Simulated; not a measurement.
# Reflectivity of ruthenium

Ruthenium (Ru) in the hexagonal space group P6₃/mmc, with a = 2.706 Å and c = 4.282 Å. The program computed the response with PBEsol and spin–orbit coupling, for independent particles, on a mesh of 18 × 18 × 10 k-points with the bands interpolated in between. The carriers enter as a Drude term with a damping of 0.05 eV, which is set by hand. The field points across the optic axis.

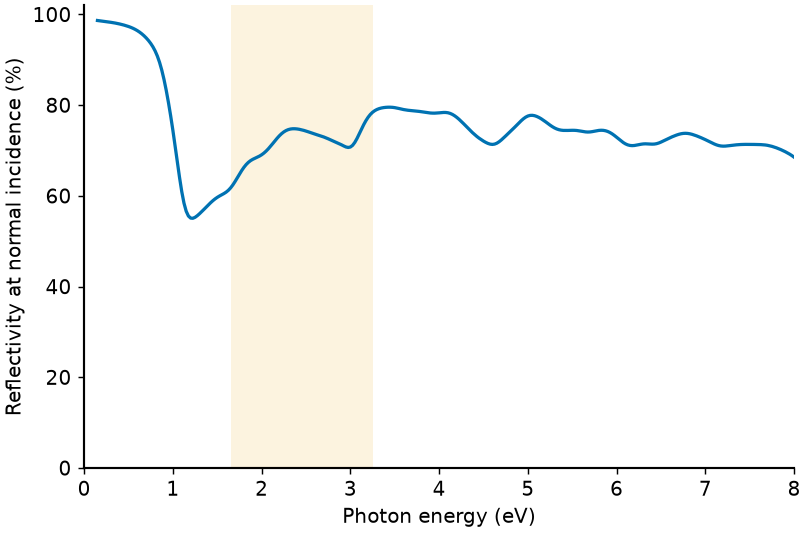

At 0.5 eV the metal reflects 97 % of the light. Within the visible range (shaded) the value runs between 62 and 79 %. It stays above one half up to 8 eV. The carriers alone would have a plasma energy of 8.3 eV; transitions between bands shape the curve as well.

Local fields are left out.

Cost of the run (SCF, optical response and bands, PBEsol, spin-orbit, Ru, 2 atoms, k-mesh 12×12×7, cutoff 420 eV, dense mesh 18×18×10): 6.1 min of wall time on 4 threads of Intel Xeon Platinum 8488C (Sapphire Rapids), shared host.
